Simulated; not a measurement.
YTe, space group Fm-3m: vibrational modes at Γ.

Level of theory: DFT LDA, scalar-relativistic, plane waves, PAW. Run with cutoff 420 eV, 12×12×12 k-mesh, Methfessel-Paxton occupations, smearing width 0.15 eV, 2×2×2 q-mesh. The program's warnings: eigensolver not converged and vibrations at or below zero. The q-mesh is coarse, so only a few wavevectors were solved. In a metal soft modes also hang on the k-mesh and the smearing, which were not converged here.

The database entry behind the starting cell differs from later determinations by our own check (0.1 to 0.3 % short, probably kX units), so it need not match the best structure at ambient conditions.

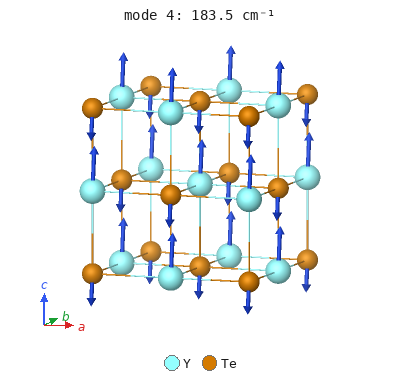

Displacement patterns of mode 4 at Γ; arrows are exaggerated. Some periodic images of atoms are drawn too.

Question: Describe the result.

The highest mode in this list at Γ, 183.5 cm⁻¹, has its largest share on Y (59 % of the kinetic energy). 2 atoms give 6 modes, of which three are translations at zero and 3 are optical. In the optical mode the centre of mass rests, so Y takes the share M(Te)/(M(Y) + M(Te)) = 59 % of the kinetic energy.

Wall times in the study that this comes from, which may hold more runs than are used here (LDA, YTe, 2 atoms, cutoff 420 eV), all on 4 threads of Intel Xeon Platinum 8488C (Sapphire Rapids), shared host:

| run | k-mesh | q-mesh | runs | wall time |
| --- | --- | --- | --- | --- |
| SCF | 6×6×6 | – | 1 | 0.35 s |
| cell relaxation | 12×12×12 | – | 2 | 3.1 to 3.8 s each |
| cell relaxation (altered settings) | 12×12×12 | – | 1 | 4.5 s |
| DFPT phonons | 12×12×12 | 2×2×2 | 1 | 40 s |

[Hosts, paths, dates, database ids (printed as entryN), source tags and the programs' standing remarks are cut or masked in the printed files.]

[A step with changed settings may run another functional than the one named; its input shows which.]
